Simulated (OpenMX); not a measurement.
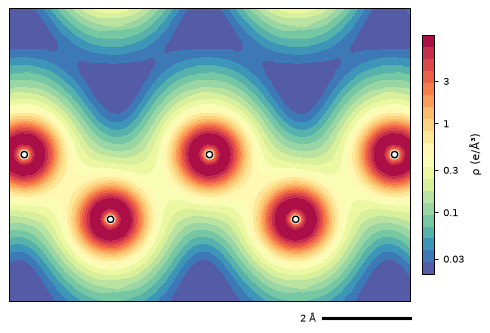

Figure. Sn. Valence charge density (pseudo) on the (101̄) plane of the conventional cell. Circles mark the nuclei in the plane (Sn).

Space group P-1; spin-polarised.

Theory: OpenMX Kohn-Sham DFT of a periodic cell, PBE with D3(BJ), OpenMX 2013 PBE set (OpenMX 3.8.5).

```yaml
crystal:
  lattice:
    - [-3.00157, 0.00000, -3.00157]
    - [-3.00157, 3.00157, 0.00000]
    - [0.00000, 3.00157, -3.00157]
  atoms:
    - { symbol: Sn, position: [0.61989, 0.64343, 0.62729] }
    - { symbol: Sn, position: [0.38011, 0.35656, 0.37271] }
```

Describe what can be read from this map.

- The plane passes through Sn nuclei.
- Sn–Sn (2.47 Å): the density is about 0.51 e/Å³ at the midpoint.
- Sn–Sn (2.71 Å): the density is about 0.38 e/Å³ at the midpoint.
- Between the atoms the lowest density in this plane is 0.02 e/Å³.

Timing: the PBE+D3(BJ) dynamics run behind this (2 atoms in its input) took 34 min on one thread of Arm Neoverse V1. Launch command: `openmx Sn.dat -nt 1 > Sn.std`. The host was shared, so the time is rough.
